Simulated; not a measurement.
# Geometry relaxation, with input and output: PtSe2 (part 1 of 2)

- system: PtSe2 (slab, 6 atoms in the cell)
- method: DFT PBE+D3(BJ), scalar-relativistic, plane waves, PAW, no spin polarisation

The structure derives from an entry of the Crystallography Open Database. The input holds or restrains some coordinates. Forces given for the steps count only the free coordinates. It belongs to a series of runs on one base structure; here: clean slab, lower half held.

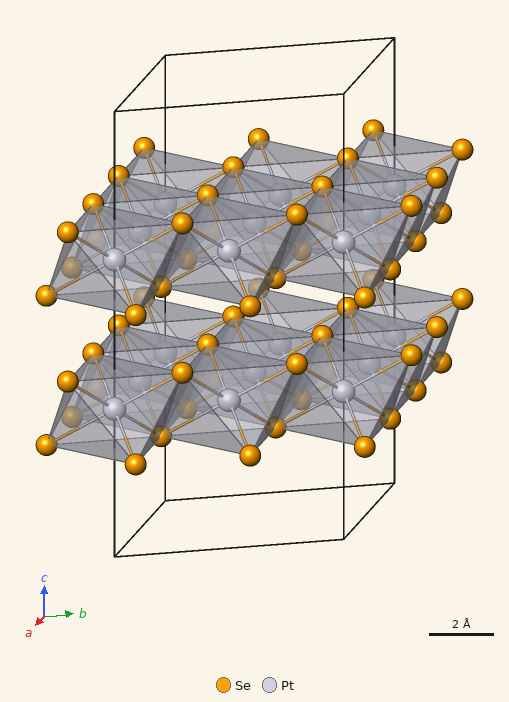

Figure 1. The input geometry (polyhedral view of the 2 × 2 repeat of the cell, with the vacuum cut short, seen slightly off an axis; polyhedra are completed across the faces of the cell). An atom can appear more than once, as a periodic image.

The input:
```yaml
crystal:
  lattice:
    - [3.7717024303, 0.0, 0.0]
    - [-1.8858512152, 3.2663901202, 0.0]
    - [0.0, 0.0, 24.3826380588]
  atoms:
    - { symbol: Se, position: [0.6666666667, 0.3333333333, 0.34860871] }
    - { symbol: Pt, position: [0.0, 0.0, 0.4011217256] }
    - { symbol: Se, position: [0.3333333333, 0.6666666667, 0.4536347412] }
    - { symbol: Se, position: [0.6666666667, 0.3333333333, 0.5463652588] }
    - { symbol: Pt, position: [0.0, 0.0, 0.5988782744] }
    - { symbol: Se, position: [0.3333333333, 0.6666666667, 0.65139129] }
basis:
  ecutwfc: 420
kpoints:
  mp_grid: { grid: [9, 9, 1] }
hamiltonian:
  xc: pbe
  dispersion: d3bj
scf:
  occupations: { method: gaussian, width: 0.1 }
output:
  forces: true
  eigenvalues: true
  write_density: true
  write_potential: true
  elf: true
  volumetric_format: npy
relax:
  adjacent_minimum: "off"
  f_tol: 0.03
  max_steps: 70
  constraints: [{ sites: [0, 1, 2] }]
efield:
  axis: 3
  dipole_correction: true
  ramp_width: 0.04
```

Command:
```bash
dft run input.yaml --threads 2 --pin off --max-ram 5120MiB --backend cpu --events-out ev --progress --plain --runs-dir out
```

The program's output:
```
Engine: dft, x86_64-unknown-linux-gnu
Pseudopotentials: kind: paw
Pseudopotential: Se, paw, valence charge 16, recommended cutoff 420 eV (normal), Se.paw
Pseudopotential: Pt, paw, valence charge 18, recommended cutoff 420 eV (normal), Pt.paw
Functional definition: PBE
  parameter kappa = 0.804
  parameter beta = 0.06672455060314922
  exchange = pbe_x(kappa = kappa, mu = beta*pi^2/3)
  correlation = pbe_c(beta = beta)
Crystal: 6 atoms, lattice volume = 300.390 Å³
Basis set: ecut = 420 eV, 5889 PW (Γ), exchange–correlation on 54×54×360 points (8 copies of the dense FFT grid, shifted against one another)
Bands: 60, of which v1, the nominal top of the filled ones, is band 50 counted from 1 (49 counted from 0)
Symmetry: 6 space group operations
k-points: 12 of 81 (time reversal used)
Non-local potential: Se, projectors of the file, l = 0: 2, l = 1: 2, l = 2: 3, l = 3: 1
Non-local potential: Pt, projectors of the file, l = 0: 3, l = 1: 2, l = 2: 2, l = 3: 1
PAW form: soft (Blöchl's): semilocal exchange-correlation on the pseudo side does not see the compensation charge
PAW one-centre angular grid: Se, 590 points (default); XC on 64 Gauss nodes
PAW one-centre angular grid: Pt, 590 points (default); XC on 64 Gauss nodes
Initial density: superposition of atomic densities (neutral atoms: chi_scale 0, normalization atom), corrected by the library's trained network
Initial wavefunctions: pseudopotential atomic-orbital guess
Functional: x = pbe(κ = 0.804, μ = 0.2195149727645171), c = pbe(β = 0.06672455060314922)
SCF iter   1: F=—  HF=-46926.912747 eV  |F-HF|=—  |Δ(HF+E_count)|=         —  Δρ=2.88e-3  dr2=6.03e-2  ethr=1.77e-3  p=0.000 e·Å  D=2.46e-13 V/Å  ΔV_dip=-0.00 eV  dr2_dipole=7.68e-7  V_vac-E_F(+/−)=4.67/4.67 eV  ⟨swp⟩=7.5  Hψ=2833  notcnv=0  defer=13
efield: sawtooth ramp at fractional position 0.9800 (placed from the atoms, in the widest stretch of the axis that holds none; the zero of the levels goes with the place), width 0.0400; the density the first Hamiltonian is built on has a dipole p = 0.000 e·Å; the dipole correction subtracts the counter field D = 2.46e-13 V/Å, which shifts the + side's vacuum level by -0.00 eV against the − side's; the planar-averaged density in the ramp window peaks in size at 1.0e-5 e/Å³
preconditioner: auto → Resta (q_TF=auto, 2.271 Å⁻¹)  ε∞=3.2  [insulator: Δε(μ)=0.406 eV  Ē_g=9.583 eV  σ=0.100 eV  W_gap=1.00  n_scr=70 (ndim 8)  ℏωp=14.2 eV  f_vac=0.579  D(μ)=0.03/eV (n_scr^D=0)  ε∞_Penn≈3.2  vacuum switching on, ρ_ref=6.7e-3 e/Å³]
SCF iter   2: F=—  HF=-46926.909822 eV  |F-HF|=—  |Δ(HF+E_count)|=   2.93e-3  Δρ=1.89e-3  dr2=5.13e-2  ethr=6.03e-5  p=0.000 e·Å  D=1.51e-4 V/Å  ΔV_dip=-0.00 eV  dr2_dipole=1.06e-5  V_vac-E_F(+/−)=4.59/4.59 eV  ⟨swp⟩=2.0  Hψ=1113  notcnv=0  defer=38
SCF iter   3: F=—  HF=-46926.904983 eV  |F-HF|=—  |Δ(HF+E_count)|=   4.84e-3  Δρ=7.71e-4  dr2=1.93e-3  ethr=5.13e-5  p=-0.000 e·Å  D=-1.13e-4 V/Å  ΔV_dip=0.00 eV  dr2_dipole=4.75e-6  V_vac-E_F(+/−)=4.65/4.64 eV  ⟨swp⟩=1.9  Hψ=744  notcnv=0  defer=38
SCF iter   4: F=—  HF=-46926.905141 eV  |F-HF|=—  |Δ(HF+E_count)|=   1.57e-4  Δρ=4.28e-4  dr2=9.64e-4  ethr=1.93e-6  p=0.001 e·Å  D=3.74e-4 V/Å  ΔV_dip=-0.01 eV  dr2_dipole=5.99e-5  V_vac-E_F(+/−)=4.62/4.63 eV  ⟨swp⟩=2.2  Hψ=934  notcnv=0  defer=38
SCF iter   5: F=—  HF=-46926.905196 eV  |F-HF|=—  |Δ(HF+E_count)|=   5.52e-5  Δρ=1.19e-4  dr2=3.56e-4  ethr=9.64e-7  p=-0.001 e·Å  D=-6.22e-4 V/Å  ΔV_dip=0.02 eV  dr2_dipole=1.62e-4  V_vac-E_F(+/−)=4.64/4.63 eV  ⟨swp⟩=2.0  Hψ=801  notcnv=0  defer=39
SCF iter   6: F=—  HF=-46926.905177 eV  |F-HF|=—  |Δ(HF+E_count)|=   1.91e-5  Δρ=7.59e-5  dr2=2.28e-5  ethr=3.56e-7  p=0.000 e·Å  D=9.08e-5 V/Å  ΔV_dip=-0.00 eV  dr2_dipole=3.48e-6  V_vac-E_F(+/−)=4.64/4.64 eV  ⟨swp⟩=1.6  Hψ=722  notcnv=0  defer=41
SCF iter   7: F=-46926.905186 eV  HF=-46926.905185 eV  |F-HF|=1.31e-6  |Δ(HF+E_count)|=   8.11e-6  Δρ=2.47e-5  dr2=2.54e-6  ethr=2.25e-8  p=0.000 e·Å  D=1.13e-5 V/Å  ΔV_dip=-0.00 eV  dr2_dipole=6.18e-8  V_vac-E_F(+/−)=4.64/4.64 eV  ⟨swp⟩=21.6  Hψ=7393  notcnv=0
SCF 1 converged in 7 iterations: F = -46926.905186 eV  dr2 = 2.54e-6
  greatest PAW one-centre occupation: 1.000 electrons in one spin orbital (limit 2), on the Pt atom at site 1 (counted from 0), in its partial waves of l = 0
relax step   1: F+E_penalty+E_count = -46926.90518624 eV  Δ(F+E_penalty+E_count) = +0.000e0 eV  max|allowed force component| = 2.270e-1 eV/Å  Δτ_max = 0.0000 Å  (7 SCF iters, dr2 threshold 2.25e-5 eV, accepted)
Initial density: handed on by an earlier stage of this run
Initial wavefunctions: those handed on with the density
iter 1 solved again at ethr=6.81e-5 eV; its pass at ethr=3.10e-3 eV (dr2=6.81e-2 eV) is discarded
SCF iter   1: F=—  HF=-46926.911556 eV  |F-HF|=—  |Δ(HF+E_count)|=         —  Δρ=9.48e-3  dr2=6.51e-2  ethr=6.81e-5  p=0.000 e·Å  D=1.10e-5 V/Å  ΔV_dip=-0.00 eV  dr2_dipole=2.17e-5  V_vac-E_F(+/−)=4.67/4.67 eV  ⟨swp⟩=1.8  Hψ=2476  notcnv=0  defer=44
efield: sawtooth ramp at fractional position 0.9800 (handed on by an earlier solve), width 0.0400; the density the first Hamiltonian is built on has a dipole p = 0.000 e·Å; the dipole correction subtracts the counter field D = 1.10e-5 V/Å, which shifts the + side's vacuum level by -0.00 eV against the − side's; the planar-averaged density in the ramp window peaks in size at 3.1e-6 e/Å³
preconditioner: auto → Resta (q_TF=auto, 2.271 Å⁻¹)  ε∞=3.2  [insulator: Δε(μ)=0.379 eV  Ē_g=9.537 eV  σ=0.100 eV  W_gap=0.99  n_scr=70 (ndim 8)  ℏωp=14.2 eV  f_vac=0.573  D(μ)=0.05/eV (n_scr^D=0)  ε∞_Penn≈3.2  vacuum switching on, ρ_ref=6.6e-3 e/Å³]
SCF iter   2: F=—  HF=-46926.907826 eV  |F-HF|=—  |Δ(HF+E_count)|=   3.73e-3  Δρ=4.90e-3  dr2=1.75e-2  ethr=6.51e-5  p=-0.001 e·Å  D=-7.87e-4 V/Å  ΔV_dip=0.02 eV  dr2_dipole=1.04e-5  V_vac-E_F(+/−)=4.67/4.65 eV  ⟨swp⟩=2.0  Hψ=764  notcnv=0  defer=44
SCF iter   3: F=—  HF=-46926.911535 eV  |F-HF|=—  |Δ(HF+E_count)|=   3.71e-3  Δρ=1.71e-3  dr2=2.99e-2  ethr=1.75e-5  p=0.001 e·Å  D=8.59e-4 V/Å  ΔV_dip=-0.02 eV  dr2_dipole=3.54e-4  V_vac-E_F(+/−)=4.69/4.71 eV  ⟨swp⟩=2.0  Hψ=1209  notcnv=0  defer=44
SCF iter   4: F=—  HF=-46926.908430 eV  |F-HF|=—  |Δ(HF+E_count)|=   3.10e-3  Δρ=4.06e-4  dr2=1.43e-3  ethr=1.75e-5  p=-0.002 e·Å  D=-9.89e-4 V/Å  ΔV_dip=0.02 eV  dr2_dipole=1.54e-4  V_vac-E_F(+/−)=4.67/4.65 eV  ⟨swp⟩=2.0  Hψ=832  notcnv=0  defer=44
SCF iter   5: F=—  HF=-46926.908220 eV  |F-HF|=—  |Δ(HF+E_count)|=   2.11e-4  Δρ=2.19e-4  dr2=5.52e-4  ethr=1.43e-6  p=0.001 e·Å  D=4.29e-4 V/Å  ΔV_dip=-0.01 eV  dr2_dipole=1.84e-4  V_vac-E_F(+/−)=4.66/4.67 eV  ⟨swp⟩=2.0  Hψ=794  notcnv=0  defer=46
SCF iter   6: F=—  HF=-46926.908222 eV  |F-HF|=—  |Δ(HF+E_count)|=   1.84e-6  Δρ=1.53e-4  dr2=3.87e-4  ethr=5.52e-7  p=-0.001 e·Å  D=-7.15e-4 V/Å  ΔV_dip=0.02 eV  dr2_dipole=1.36e-4  V_vac-E_F(+/−)=4.68/4.66 eV  ⟨swp⟩=2.0  Hψ=848  notcnv=0  defer=46
SCF iter   7: F=—  HF=-46926.908194 eV  |F-HF|=—  |Δ(HF+E_count)|=   2.76e-5  Δρ=7.04e-5  dr2=5.89e-5  ethr=3.87e-7  p=-0.000 e·Å  D=-2.55e-4 V/Å  ΔV_dip=0.01 eV  dr2_dipole=1.94e-5  V_vac-E_F(+/−)=4.67/4.66 eV  ⟨swp⟩=1.4  Hψ=682  notcnv=0  defer=46
SCF iter   8: F=—  HF=-46926.908191 eV  |F-HF|=—  |Δ(HF+E_count)|=   2.50e-6  Δρ=2.48e-5  dr2=4.78e-6  ethr=5.89e-8  p=0.000 e·Å  D=2.69e-5 V/Å  ΔV_dip=-0.00 eV  dr2_dipole=1.29e-6  V_vac-E_F(+/−)=4.66/4.66 eV  ⟨swp⟩=1.9  Hψ=857  notcnv=0  defer=46
SCF iter   9: F=-46926.908191 eV  HF=-46926.908191 eV  |F-HF|=1.05e-8  |Δ(HF+E_count)|=   2.48e-7  Δρ=6.00e-6  dr2=1.51e-7  ethr=3.22e-9  p=0.000 e·Å  D=1.37e-4 V/Å  ΔV_dip=-0.00 eV  dr2_dipole=2.60e-8  V_vac-E_F(+/−)=4.66/4.66 eV  ⟨swp⟩=20.0  Hψ=6849  notcnv=0
SCF 2 converged in 9 iterations: F = -46926.908191 eV  dr2 = 1.51e-7
relax step   2: F+E_penalty+E_count = -46926.90819126 eV  Δ(F+E_penalty+E_count) = -3.005e-3 eV  max|allowed force component| = 1.268e-1 eV/Å  Δτ_max = 0.1378 Å  (9 SCF iters, dr2 threshold 3.22e-6 eV, accepted)
SCF iter   1: F=—  HF=-46926.910480 eV  |F-HF|=—  |Δ(HF+E_count)|=         —  Δρ=3.91e-3  dr2=1.08e-2  ethr=1.05e-4  p=0.000 e·Å  D=1.36e-4 V/Å  ΔV_dip=-0.00 eV  dr2_dipole=4.99e-5  V_vac-E_F(+/−)=4.64/4.65 eV  ⟨swp⟩=3.8  Hψ=1452  notcnv=0  defer=48
efield: sawtooth ramp at fractional position 0.9800 (handed on by an earlier solve), width 0.0400; the density the first Hamiltonian is built on has a dipole p = 0.000 e·Å; the dipole correction subtracts the counter field D = 1.36e-4 V/Å, which shifts the + side's vacuum level by -0.00 eV against the − side's; the planar-averaged density in the ramp window peaks in size at 4.3e-6 e/Å³
preconditioner: auto → Resta (q_TF=auto, 2.271 Å⁻¹)  ε∞=3.2  [insulator: Δε(μ)=0.356 eV  Ē_g=9.553 eV  σ=0.100 eV  W_gap=0.99  n_scr=70 (ndim 8)  ℏωp=14.2 eV  f_vac=0.576  D(μ)=0.07/eV (n_scr^D=0)  ε∞_Penn≈3.2  vacuum switching on, ρ_ref=6.6e-3 e/Å³]
SCF iter   2: F=—  HF=-46926.909810 eV  |F-HF|=—  |Δ(HF+E_count)|=   6.70e-4  Δρ=2.03e-3  dr2=4.31e-3  ethr=1.08e-5  p=0.002 e·Å  D=1.33e-3 V/Å  ΔV_dip=-0.03 eV  dr2_dipole=4.67e-4  V_vac-E_F(+/−)=4.64/4.67 eV  ⟨swp⟩=2.0  Hψ=996  notcnv=0  defer=49
SCF iter   3: F=—  HF=-46926.911001 eV  |F-HF|=—  |Δ(HF+E_count)|=   1.19e-3  Δρ=1.01e-3  dr2=1.74e-2  ethr=4.31e-6  p=-0.006 e·Å  D=-3.83e-3 V/Å  ΔV_dip=0.09 eV  dr2_dipole=7.08e-3  V_vac-E_F(+/−)=4.68/4.59 eV  ⟨swp⟩=2.0  Hψ=861  notcnv=0  defer=49  recentre
SCF iter   4: F=—  HF=-46926.909931 eV  |F-HF|=—  |Δ(HF+E_count)|=   1.07e-3  Δρ=2.81e-4  dr2=1.73e-3  ethr=4.31e-6  p=0.003 e·Å  D=1.57e-3 V/Å  ΔV_dip=-0.04 eV  dr2_dipole=5.44e-4  V_vac-E_F(+/−)=4.62/4.66 eV  ⟨swp⟩=2.0  Hψ=796  notcnv=0  defer=49
SCF iter   5: F=—  HF=-46926.909787 eV  |F-HF|=—  |Δ(HF+E_count)|=   1.45e-4  Δρ=1.26e-4  dr2=6.47e-5  ethr=1.73e-6  p=0.000 e·Å  D=1.58e-4 V/Å  ΔV_dip=-0.00 eV  dr2_dipole=6.66e-6  V_vac-E_F(+/−)=4.65/4.65 eV  ⟨swp⟩=1.6  Hψ=721  notcnv=0  defer=49
SCF iter   6: F=—  HF=-46926.909639 eV  |F-HF|=—  |Δ(HF+E_count)|=   1.48e-4  Δρ=6.50e-5  dr2=2.46e-5  ethr=6.47e-8  p=0.000 e·Å  D=1.78e-4 V/Å  ΔV_dip=-0.00 eV  dr2_dipole=1.59e-8  V_vac-E_F(+/−)=4.65/4.65 eV  ⟨swp⟩=2.1  Hψ=954  notcnv=0  defer=49
SCF iter   7: F=—  HF=-46926.909636 eV  |F-HF|=—  |Δ(HF+E_count)|=   2.69e-6  Δρ=2.39e-5  dr2=1.74e-6  ethr=2.46e-8  p=0.000 e·Å  D=1.97e-4 V/Å  ΔV_dip=-0.00 eV  dr2_dipole=1.80e-7  V_vac-E_F(+/−)=4.65/4.65 eV  ⟨swp⟩=2.0  Hψ=809  notcnv=0  defer=49
SCF iter   8: F=-46926.909637 eV  HF=-46926.909637 eV  |F-HF|=1.10e-7  |Δ(HF+E_count)|=   2.94e-7  Δρ=6.96e-6  dr2=3.05e-7  ethr=1.01e-9  p=0.000 e·Å  D=1.35e-4 V/Å  ΔV_dip=-0.00 eV  dr2_dipole=5.78e-10  V_vac-E_F(+/−)=4.65/4.65 eV  ⟨swp⟩=18.8  Hψ=6628  notcnv=0
SCF 3 converged in 8 iterations: F = -46926.909637 eV  dr2 = 3.05e-7
relax step   3: F+E_penalty+E_count = -46926.90963655 eV  Δ(F+E_penalty+E_count) = -1.445e-3 eV  max|allowed force component| = 4.489e-3 eV/Å  Δτ_max = 0.0546 Å  (8 SCF iters, dr2 threshold 1.01e-6 eV, accepted)
iter 1 solved again at ethr=3.04e-10 eV; its pass at ethr=3.10e-3 eV (dr2=3.04e-7 eV) is discarded
SCF iter   1: F=—  HF=-46926.909643 eV  |F-HF|=—  |Δ(HF+E_count)|=         —  Δρ=6.96e-6  dr2=3.05e-7  ethr=3.04e-10  p=0.000 e·Å  D=1.35e-4 V/Å  ΔV_dip=-0.00 eV  dr2_dipole=5.93e-10  V_vac-E_F(+/−)=4.65/4.65 eV  ⟨swp⟩=1.0  Hψ=1752  notcnv=0
efield: sawtooth ramp at fractional position 0.9800 (handed on by an earlier solve), width 0.0400; the density the first Hamiltonian is built on has a dipole p = 0.000 e·Å; the dipole correction subtracts the counter field D = 1.35e-4 V/Å, which shifts the + side's vacuum level by -0.00 eV against the − side's; the planar-averaged density in the ramp window peaks in size at 3.8e-6 e/Å³
preconditioner: auto → Resta (q_TF=auto, 2.271 Å⁻¹)  ε∞=3.2  [insulator: Δε(μ)=0.359 eV  Ē_g=9.554 eV  σ=0.100 eV  W_gap=0.99  n_scr=70 (ndim 8)  ℏωp=14.2 eV  f_vac=0.576  D(μ)=0.07/eV (n_scr^D=0)  ε∞_Penn≈3.2  vacuum switching on, ρ_ref=6.6e-3 e/Å³]
SCF iter   2: F=—  HF=-46926.909637 eV  |F-HF|=—  |Δ(HF+E_count)|=   5.88e-6  Δρ=4.82e-6  dr2=2.48e-7  ethr=3.04e-10  p=0.000 e·Å  D=1.36e-4 V/Å  ΔV_dip=-0.00 eV  dr2_dipole=3.65e-8  V_vac-E_F(+/−)=4.65/4.65 eV  ⟨swp⟩=2.0  Hψ=836  notcnv=0
SCF iter   3: F=—  HF=-46926.909637 eV  |F-HF|=—  |Δ(HF+E_count)|=   5.40e-9  Δρ=3.15e-6  dr2=1.26e-7  ethr=2.48e-10  p=0.000 e·Å  D=1.15e-4 V/Å  ΔV_dip=-0.00 eV  dr2_dipole=2.71e-8  V_vac-E_F(+/−)=4.65/4.65 eV  ⟨swp⟩=2.0  Hψ=757  notcnv=0
SCF iter   4: F=—  HF=-46926.909637 eV  |F-HF|=—  |Δ(HF+E_count)|=   2.55e-8  Δρ=2.65e-6  dr2=1.35e-7  ethr=1.00e-10  p=0.000 e·Å  D=1.29e-4 V/Å  ΔV_dip=-0.00 eV  dr2_dipole=4.76e-8  V_vac-E_F(+/−)=4.65/4.65 eV  ⟨swp⟩=11.3  Hψ=4618  notcnv=0
SCF iter   5: F=-46926.909637 eV  HF=-46926.909637 eV  |F-HF|=1.96e-9  |Δ(HF+E_count)|=   1.06e-9  Δρ=1.11e-6  dr2=8.98e-9  ethr=1.00e-10  p=0.000 e·Å  D=1.16e-4 V/Å  ΔV_dip=-0.00 eV  dr2_dipole=2.50e-9  V_vac-E_F(+/−)=4.65/4.65 eV  ⟨swp⟩=8.9  Hψ=4372  notcnv=0
SCF 4 converged in 5 iterations: F = -46926.909637 eV  dr2 = 8.98e-9
relax step   4: F+E_penalty+E_count = -46926.90963674 eV  Δ(F+E_penalty+E_count) = -1.893e-7 eV  max|allowed force component| = 4.445e-3 eV/Å  Δτ_max = 0.0000 Å  (5 SCF iters, accepted)
```

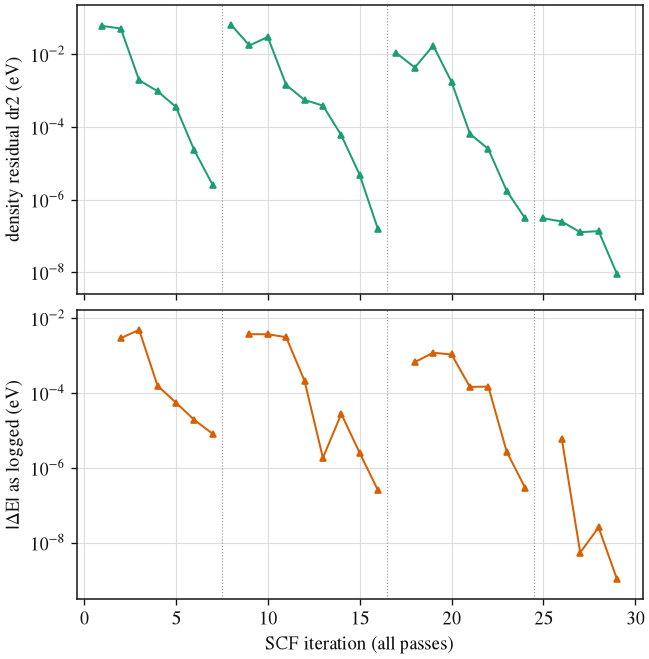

Figure 2. Convergence of the self-consistent field: density residual dr2 and size of the energy change against the SCF iteration. The dotted lines part the SCF passes of the relaxation: geometry steps, rejected trials and re-solves on a re-selected basis. The passes take 7, 9, 8 and 5 iterations.

Timing: a run of the PBE+D3(BJ) relaxation behind this (6 atoms in its input) took 62 s of wall time on 2 threads of Intel Xeon Platinum 8488C (Sapphire Rapids), with a peak memory of 0.68 GiB. The host was shared, so the time is rough. The program was a development build.
